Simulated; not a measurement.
# How BaS (Fm-3m) expands on warming

Wanted: α(T), C_P(T) and B(T) of BaS in the quasi-harmonic approximation.

Main program and level: unnamed code; DFT r2SCAN, scalar-relativistic, plane waves, PAW, in the first sound run; inputs show where later runs differ.

### Step 1. Starting point

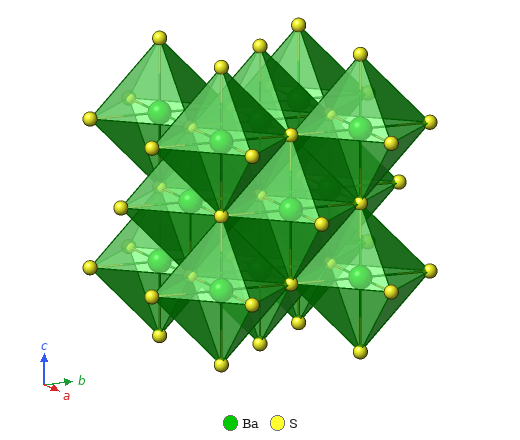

The starting structure, seen slightly off an axis (barium green, sulfur yellow). This picture shows the conventional cell, with its axes. Some periodic images of atoms are drawn too.

### Step 2. A first coarse run

Before spending time, one coarse run tells the gap and the pressure of the starting cell.

The input, input.yaml:

```yaml
crystal:
  lattice:
    - [0.0, 3.19375, 3.19375]
    - [3.19375, 0.0, 3.19375]
    - [3.19375, 3.19375, 0.0]
  atoms:
    - { symbol: Ba, position: [0.0, 0.0, 0.0] }
    - { symbol: S, position: [0.5, 0.5, 0.5] }
kpoints:
  mp_grid: { grid: [6, 6, 6] }
hamiltonian:
  xc: r2scan
scf:
  occupations: { method: gaussian, width: 0.1 }
output:
  forces: true
  stress: true
  eigenvalues: true
```

Command:

```
$ dft run input.yaml --threads 4 --pin off --max-ram 8192MiB --backend cpu --events-out ev --progress --plain --runs-dir out
```

Numbers of over 12 decimals in the logs are rounded to 6 here.

The log of the run:

```text
Engine: dft, aarch64-unknown-linux-gnu
Pseudopotentials: kind: paw
Pseudopotential: Ba, paw, valence charge 10, recommended cutoff 500 eV (meta_gga), Ba.paw
Pseudopotential: S, paw, valence charge 6, recommended cutoff 500 eV (meta_gga), S.paw
Functional definition: r2SCAN
  parameter k0 = 0.174
  parameter k1 = 0.065
  parameter a1 = 4.9479
  exchange = r2scan_x(k0 = k0, k1 = k1, a1 = a1)
  correlation = r2scan_c
Crystal: 2 atoms, lattice volume = 65.153 Å³
Basis set: ecut = 500 eV, 1639 PW (Γ), exchange–correlation on 144×144×144 points (64 copies of the dense FFT grid, shifted against one another)
Bands: 12, of which v1, the nominal top of the filled ones, is band 8 counted from 1 (7 counted from 0)
Symmetry: 48 space group operations
Space group: Fm-3m (ITA 225), of the structure as read, at distance tolerance 4.0e-5 Å
k-points: 16 of 216
Non-local potential: Ba, projectors of the file, l = 0: 3, l = 1: 2, l = 2: 2, l = 3: 2
Non-local potential: S, projectors of the file, l = 0: 2, l = 1: 2, l = 2: 2
PAW form: soft (Blöchl's): semilocal exchange-correlation on the pseudo side does not see the compensation charge
PAW frozen core: Ba, regenerated for the run's functional (the file was generated under x = pbe(κ = 0.804, μ = 0.219515), c = pbe(β = 0.066725))
PAW frozen core: S, regenerated for the run's functional (the file was generated under x = pbe(κ = 0.804, μ = 0.219515), c = pbe(β = 0.066725))
PAW one-centre angular grid: Ba, 302 points (default); XC on 160 Gauss nodes
PAW one-centre angular grid: S, 302 points (default); XC on 160 Gauss nodes
Initial density: superposition of atomic densities (neutral atoms: chi_scale 0, normalization atom), corrected by the library's trained network
Initial wavefunctions: pseudopotential atomic-orbital guess
Functional: x = r2scan, c = r2scan; τ floored in thin density (d = 2e-4 eV/Å³)
SCF iter   1: F=—  HF=-6875.075238 eV  |F-HF|=—  |Δ(HF+E_count)|=         —  Δρ=3.89e-3  dr2=9.83e-3  dr2_τ=5.63e-3  ethr=1.77e-3  ⟨swp⟩=8.7  Hψ=1512  notcnv=0
preconditioner: auto → none  [insulator: Δε(μ)=2.595 eV  Ē_g=12.682 eV  σ=0.100 eV  W_gap=1.00  n_scr=14 (ndim 8)  ℏωp=17.2 eV  f_vac=0.000  D(μ)=0.00/eV (n_scr^D=0)  ε∞_Penn≈2.8]
SCF iter   2: F=—  HF=-6875.128344 eV  |F-HF|=—  |Δ(HF+E_count)|=   5.31e-2  Δρ=1.80e-3  dr2=1.18e-3  dr2_τ=1.61e-4  ethr=6.14e-5  ⟨swp⟩=2.0  Hψ=511  notcnv=0
SCF iter   3: F=—  HF=-6875.128569 eV  |F-HF|=—  |Δ(HF+E_count)|=   2.25e-4  Δρ=5.91e-4  dr2=2.21e-4  dr2_τ=2.47e-5  ethr=7.37e-6  ⟨swp⟩=2.0  Hψ=303  notcnv=0
SCF iter   4: F=—  HF=-6875.128586 eV  |F-HF|=—  |Δ(HF+E_count)|=   1.72e-5  Δρ=1.98e-4  dr2=1.65e-5  dr2_τ=1.82e-6  ethr=1.38e-6  ⟨swp⟩=2.3  Hψ=267  notcnv=0
SCF iter   5: F=—  HF=-6875.128595 eV  |F-HF|=—  |Δ(HF+E_count)|=   8.21e-6  Δρ=4.12e-5  dr2=7.79e-7  dr2_τ=4.61e-8  ethr=1.03e-7  ⟨swp⟩=2.8  Hψ=312  notcnv=0
SCF iter   6: F=-6875.128595 eV  HF=-6875.128595 eV  |F-HF|=4.64e-11  |Δ(HF+E_count)|=   7.36e-7  Δρ=2.94e-6  dr2=7.42e-9  dr2_τ=3.22e-10  ethr=6.25e-10  ⟨swp⟩=6.8  Hψ=1121  notcnv=0
SCF 1 converged in 6 iterations: F = -6875.128595 eV  dr2 = 7.42e-9
  greatest PAW one-centre occupation: 0.949 electrons in one spin orbital (limit 2), on the Ba atom at site 0 (counted from 0), in its partial waves of l = 0
SCF converged after 6 iterations
Free energy (F): -6875.128595 eV
Harris-Foulkes:  -6875.128595 eV  (|F-HF|=4.64e-11)
Internal energy: -6875.128595 eV  (E = F + TS)
E sigma→0 (E₀):  -6875.128595 eV
Fermi energy:    6.832196 eV
--- Per-component energies (eV) ---
  E_band       = -58.970001
  E_kinetic    = 276.501641
  E_local      = -400.785233  (includes V_loc(G=0)·N_el)
  E_nonlocal   = 83.764683
  E_hartree    = 127.121908
  E_xc         = -250.388200
  E_vxc        = -244.027390  (∫ρ·V_xc dr)
  E_paw        = -5861.066478  (= ΣΔE_a)
  E_vpaw       = -40.343263  (= ΣTr[D̂ρ^β])
  E_aug_tail   = 0.000000  (compensation charges beyond the density's cutoff)
  E_vtau       = 11.675474  (kinetic-family band-sum trace: ∫τ·v_τ [+ j·A + Jᵃ·Aᵃ] dr)
  E_ewald      = -850.237565
  E_core_change = -0.039351  (= ΣΔE_core)
  E_smearing   = -0.000000  (= −TS)
  E_closure    = 0.000000  (closes the sum)
  Σ components = -6875.128595   (vs F -6875.128595, Δ=0.00e0)
--- Forces (eV/Å), atoms counted from 1 ---
  atom   1  Ba    -0.00000000     0.00000000     0.00000000
  atom   2  S      0.00000000    -0.00000000     0.00000000
  max |Σ_I F_I| component: 4.86e-30 eV/Å
--- Stress (GPa, compression-positive) ---
        0.813770      -0.000000      -0.000000
        0.000000       0.813770      -0.000000
       -0.000000       0.000000       0.813770
  P = ⅓ Tr σ = 0.8138 GPa (8.138 kbar)
--- Band table (eV; the first three rows and the last of 16) ---
  k-point 0: bands = [... 4 lower, -5.1716, 5.5555, 5.5555, 5.5555, 9.8724, 9.9512, 9.9512, 9.9512]
  k-point 1: bands = [... 4 lower, -4.6265, 4.9610, 5.2449, 5.2449, 9.9507, 10.3520, 10.3520, 10.8045]
  k-point 2: bands = [... 4 lower, -4.0465, 4.0832, 4.7496, 4.7496, 10.4459, 11.4391, 11.4391, 12.2295]
  k-point 15: bands = [... 4 lower, -4.5999, 4.7188, 5.0993, 5.2347, 9.1813, 11.5312, 12.4492, 13.2409]
```

It took 1.1 s on 4 threads of Arm Neoverse V1, shared host; peak memory 0.51 GiB.

Numbers from this step:

```yaml
pressure: 0.8138 GPa
gap_on_the_k_mesh: 2.553 eV
volume_per_atom: 32.58 Å³
```

The start is under 0.81 GPa at this level and looks like an insulator or semiconductor on this mesh.

### Step 3. Finding the static equilibrium

Phonons are second derivatives about a minimum, so cell and atoms are relaxed first, inside the symmetry of the start.

input.yaml, the sections that differ from step 2:

```yaml
scf:
  occupations: { method: gaussian, width: 0.02 }
relax:
  adjacent_minimum: "off"
  f_tol: 0.005
  max_steps: 80
  cell: { stress_tol: 0.05 }
# crystal, kpoints, hamiltonian, output: as in step 2
```

The log of the run:

```text
[...]
Crystal: 2 atoms, lattice volume = 65.153 Å³
Basis set: ecut = 500 eV, 1639 PW (Γ), exchange–correlation on 144×144×144 points (64 copies of the dense FFT grid, shifted against one another)
Bands: 12, of which v1, the nominal top of the filled ones, is band 8 counted from 1 (7 counted from 0)
Symmetry: 48 space group operations
[...]
k-points: 16 of 216
[...]
SCF iter   1: F=—  HF=-6875.075219 eV  |F-HF|=—  |Δ(HF+E_count)|=         —  Δρ=3.90e-3  dr2=9.90e-3  dr2_τ=5.65e-3  ethr=1.77e-3  ⟨swp⟩=9.6  Hψ=1607  notcnv=0
[...]
SCF iter   6: F=-6875.128595 eV  HF=-6875.128595 eV  |F-HF|=3.90e-9  |Δ(HF+E_count)|=   7.30e-7  Δρ=3.15e-6  dr2=9.90e-9  dr2_τ=4.68e-10  ethr=6.25e-10  ⟨swp⟩=6.8  Hψ=1092  notcnv=0
SCF 1 converged in 6 iterations: F = -6875.128595 eV  dr2 = 9.90e-9
[...]
relax step   1: F+E_penalty+E_count = -6875.12859534 eV  Δ(F+E_penalty+E_count) = +0.000e0 eV  max|allowed force component| = 3.862e-30 eV/Å  Δτ_max = 0.0000 Å  P = +0.814 GPa  Ω = 65.153 Å³  (6 SCF iters, dr2 threshold 1.00e-7 eV, accepted)
Crystal: 2 atoms, lattice volume = 66.732 Å³
Basis set: ecut = 500 eV, 1687 PW (Γ), exchange–correlation on 144×144×144 points (64 copies of the dense FFT grid, shifted against one another)
[...]
iter 1 solved again at ethr=1.45e-6 eV; its pass at ethr=3.10e-3 eV (dr2=2.32e-4 eV) is discarded
[...]
SCF iter   5: F=-6875.131026 eV  HF=-6875.131026 eV  |F-HF|=1.24e-8  |Δ(HF+E_count)|=   5.68e-7  Δρ=8.99e-6  dr2=7.50e-8  dr2_τ=4.60e-9  ethr=1.25e-9  ⟨swp⟩=7.2  Hψ=1174  notcnv=0
SCF 2 converged in 5 iterations: F = -6875.131026 eV  dr2 = 7.50e-8
relax step   2: F+E_penalty+E_count = -6875.13102632 eV  Δ(F+E_penalty+E_count) = -2.431e-3 eV  max|allowed force component| = 2.317e-30 eV/Å  Δτ_max = 0.0000 Å  P = -0.280 GPa  Ω = 66.732 Å³  energy of the carried Pulay correction = -8.357e-5 eV  (5 SCF iters, dr2 threshold 2.00e-7 eV, accepted)
Crystal: 2 atoms, lattice volume = 66.321 Å³
[...]
SCF iter   4: F=-6875.131420 eV  HF=-6875.131420 eV  |F-HF|=2.32e-8  |Δ(HF+E_count)|=   1.23e-7  Δρ=7.09e-6  dr2=3.40e-8  dr2_τ=2.16e-9  ethr=1.22e-9  ⟨swp⟩=5.9  Hψ=1007  notcnv=0
SCF 3 converged in 4 iterations: F = -6875.131420 eV  dr2 = 3.40e-8
relax step   3: F+E_penalty+E_count = -6875.13142012 eV  Δ(F+E_penalty+E_count) = -3.938e-4 eV  max|allowed force component| = 2.309e-30 eV/Å  Δτ_max = 0.0000 Å  P = -0.009 GPa  Ω = 66.321 Å³  energy of the carried Pulay correction = -6.199e-5 eV  (4 SCF iters, dr2 threshold 1.96e-7 eV, accepted)
[...]
SCF iter   1: F=—  HF=-6875.131488 eV  |F-HF|=—  |Δ(HF+E_count)|=         —  Δρ=1.21e-5  dr2=6.37e-8  dr2_τ=2.18e-8  ethr=1.52e-6  ⟨swp⟩=2.1  Hψ=2061  notcnv=0
eigensolver tolerance schedule: the retry pair's looser diagonalisation over-reported the residual by 3805.62 of it (diagonalisation noise at an unbounded share of the residual, at the tolerance the schedule requests for it); recorded, not acted on — ethr = c·dr2/N_el stays at c = 1.0e-1
[...]
SCF iter   2: F=—  HF=-6875.131487 eV  |F-HF|=—  |Δ(HF+E_count)|=   7.27e-7  Δρ=5.76e-6  dr2=1.51e-8  dr2_τ=5.52e-9  ethr=3.98e-10  ⟨swp⟩=3.1  Hψ=402  notcnv=0
[...]
SCF iter   5: F=-6875.131488 eV  HF=-6875.131488 eV  |F-HF|=1.27e-11  |Δ(HF+E_count)|=  7.81e-10  Δρ=1.10e-7  dr2=1.27e-11  dr2_τ=1.13e-12  ethr=1.00e-12  ⟨swp⟩=4.5  Hψ=955  notcnv=0
SCF 4 converged in 5 iterations: F = -6875.131488 eV  dr2 = 1.27e-11
relax step   4: F+E_penalty+E_count = -6875.13148752 eV  Δ(F+E_penalty+E_count) = -6.740e-5 eV  max|allowed force component| = 2.104e-30 eV/Å  Δτ_max = 0.0000 Å  P = -0.008 GPa  Ω = 66.321 Å³  stress off target by 8.40e-3 GPa  SCF on the basis re-selected at this cell (its energy is not comparable with the rows above)  (5 SCF iters)
basis re-selected at this cell: Δ(F+E_penalty+E_count) = -6.740e-5 eV, ΔP = +0.000 GPa vs the last step (what re-selecting the basis moved, of the pressure what is left beyond the Pulay correction that the steps carried, after the strain that the cell walked since its last selection, with what the two solves' SCF thresholds leave and, on support functions, any second-order correction that the steps lacked; it is no m [...]
SCF converged after 5 iterations
Free energy (F): -6875.131488 eV
[...]
Internal energy: -6875.131488 eV  (E = F + TS)
E sigma→0 (E₀):  -6875.131488 eV
Fermi energy:    6.679177 eV
[...]
--- Stress (GPa, compression-positive) ---
       -0.008400      -0.000000       0.000000
       -0.000000      -0.008400      -0.000000
        0.000000      -0.000000      -0.008400
  P = ⅓ Tr σ = -0.0084 GPa (-0.084 kbar)
--- Band table (eV; the first three rows and the last of 16) ---
  k-point 0: bands = [... 4 lower, -5.3133, 5.3899, 5.3899, 5.3899, 9.6102, 9.7789, 9.7789, 9.7789]
  k-point 1: bands = [... 4 lower, -4.8182, 4.8052, 5.0899, 5.0899, 9.7731, 10.1720, 10.1720, 10.5346]
  k-point 2: bands = [... 4 lower, -4.2647, 3.9442, 4.6095, 4.6095, 10.2554, 11.2362, 11.2362, 11.9538]
  k-point 15: bands = [... 4 lower, -4.7852, 4.5704, 4.9154, 5.0592, 9.0189, 11.3230, 12.1963, 12.9852]
--- Relaxed structure (3 steps of the walk, 3 accepted, 1 SCFs on fresh bases) ---
  F+E_penalty+E_count = -6875.13148752 eV   max|allowed force component| = 2.104e-30 eV/Å   (the final SCF, on the basis selected at the relaxed cell)
  cell:  # Å, volume = 66.3206 Å³
    - [0, 3.212720, 3.212720]
    - [3.212720, 0, 3.212720]
    - [3.212720, 3.212720, 0]
  atoms:
    - { symbol: Ba, position: [0, 0, 0] }
    - { symbol: S, position: [0.5, 0.5, 0.5] }
```

It took 4 s on 4 threads; peak memory 0.53 GiB.

Step by step:

```tsv
step	energy less that of the first step (eV)	largest force component (eV/Å)	pressure (GPa)	volume (Å³)
1	0.0000	0.0000	0.81	65.15
2	-0.0024	0.0000	-0.28	66.73
3	-0.0028	0.0000	-0.01	66.32
4*	-0.0029	0.0000	-0.01	66.32
```

Relaxation steps marked * repeat the geometry before them on a plane-wave basis chosen anew for their cell, so energy and pressure can jump there.

Forces are held to the 48 operations that the run works with; a distortion that breaks them can't arise in this run.

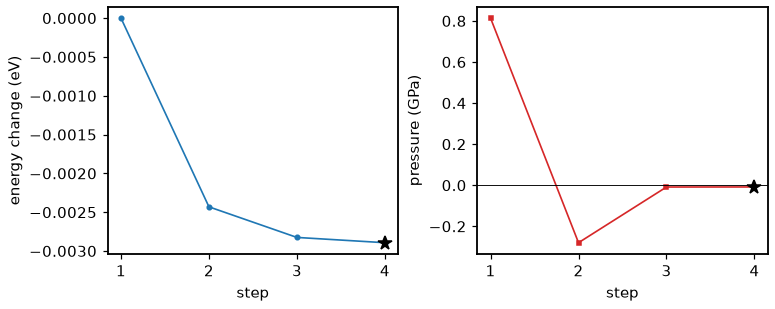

Energy and pressure along the relaxation. Stars mark steps on a basis chosen anew.

```tsv
conventional cell, symmetrised	before	after	change
a (Å)	6.388	6.425	+0.6 %
b (Å)	6.388	6.425	+0.6 %
c (Å)	6.388	6.425	+0.6 %
volume (Å³/atom)	32.58	33.16	+1.8 %
```

The relaxed structure:

```
Ba S
1.0
     0.00000    3.21272    3.21272
     3.21272    0.00000    3.21272
     3.21272    3.21272    0.00000
Ba S
1 1
Cartesian
  0.0000 0.0000 0.0000
  3.2127 3.2127 3.2127
```

This step gave:

* pressure: -0.008400 GPa
* gap on the k-mesh: 2.579 eV
* volume per atom: 33.16 Å³

The relaxation ends with a pressure of -0.01 GPa.

### Step 4. Relaxing to small residual forces and stress

The thresholds are tightened for a last relaxation ahead of the phonons, and where mesh or smearing change with them the cell follows.

The input, input.yaml:

```yaml
crystal:
  lattice:
    - [0.0, 3.2127200363, 3.2127200363]
    - [3.2127200363, 0.0, 3.2127200363]
    - [3.2127200363, 3.2127200363, 0.0]
  atoms:
    - { symbol: Ba, position: [0.0, 0.0, 0.0] }
    - { symbol: S, position: [0.5, 0.5, 0.5] }
kpoints:
  mp_grid: { grid: [8, 8, 8] }
hamiltonian:
  xc: r2scan
scf:
  occupations: { method: fixed }
output:
  forces: true
  stress: true
  eigenvalues: true
relax:
  adjacent_minimum: "off"
  f_tol: 0.001
  max_steps: 60
  cell: { stress_tol: 0.01 }
```

The log of the run:

```text
[...]
Crystal: 2 atoms, lattice volume = 66.321 Å³
Basis set: ecut = 500 eV, 1687 PW (Γ), exchange–correlation on 144×144×144 points (64 copies of the dense FFT grid, shifted against one another)
Bands: 12, of which v1, the nominal top of the filled ones, is band 8 counted from 1 (7 counted from 0)
Symmetry: 48 space group operations
[...]
k-points: 29 of 512
[...]
k-point 28: bands = [... 4 lower, -4.6636, 4.3630, 4.9568, 4.9568, 10.0864, 10.0864, 12.2932, 12.9128]
--- Relaxed structure (1 steps of the walk, 1 accepted, 1 SCFs on fresh bases) ---
[...]
cell:  # Å, volume = 66.3206 Å³
    - [0.0, 3.2127200363, 3.2127200363]
    - [3.2127200363, 0.0, 3.2127200363]
    - [3.2127200363, 3.2127200363, 0.0]
  atoms:
    - { symbol: Ba, position: [0.0, 0.0, 0.0] }
    - { symbol: S, position: [0.5, 0.5, 0.5] }
[key lines of the parts left out:]
SCF converged after 6 iterations
Free energy (F): -6875.131569 eV
Fermi energy:    5.389708 eV
P = ⅓ Tr σ = -0.0093 GPa (-0.093 kbar)
```

Run time: 3.2 s. Hardware: 4 threads; peak memory 0.56 GiB; 11 s of CPU time.

Little changed from the start: no atom moved by 0.005 Å and no cell edge by 0.1 %.

This step gave:

```
pressure : -0.009284 GPa
```

The residual pressure is -0.0093 GPa, small enough for phonons.

### Step 5. An input with a fault

This input was changed on purpose, to see how the program answers.

input.yaml, the sections that differ from step 4:

```yaml
scf:
  occupations: { method: fixed }
  max_iter: 100
output:
  eigenvalues: true
phonons:
  supercell: [2, 2, 2]
  qmesh: [4, 4, 4]
  thermal_expansion: {}
# crystal, kpoints, hamiltonian: as in step 4
# relax: removed
```

The log of the run:

```text
Error: invalid value for `phonons.qmesh`: set beside supercell — each asks for the run's force constants: supercell solves them in one diagonal repeat, and qmesh at the wavevectors of a mesh, each in its own smallest supercell; remove one of the two (the mesh that the density of states and the thermodynamic sums are integrated on is interpolated_qmesh)
```

Wall time 0.03 s (4 threads); peak memory 0.031 GiB.

The input was rejected at the start.

The program's message: “Error: invalid value for `phonons.qmesh`: set beside supercell — each asks for the run's force constants: supercell solves them in one diagonal repeat, and qmesh at the wavevectors of a mesh, each in …”

The fault put into the input: a supercell and a q mesh together.

[end of part 1 of 3]

[Logs are printed without paths, hosts, clocks, repeated set-up lines and the standing remarks that a program may print on its own settings, such as how far it seeks lower states.]

[Hosts, paths, dates, database ids (printed as entryN), source tags and the programs' standing remarks are cut or masked in the printed files.]

[A step with changed settings may run another functional than the one named; its input shows which.]
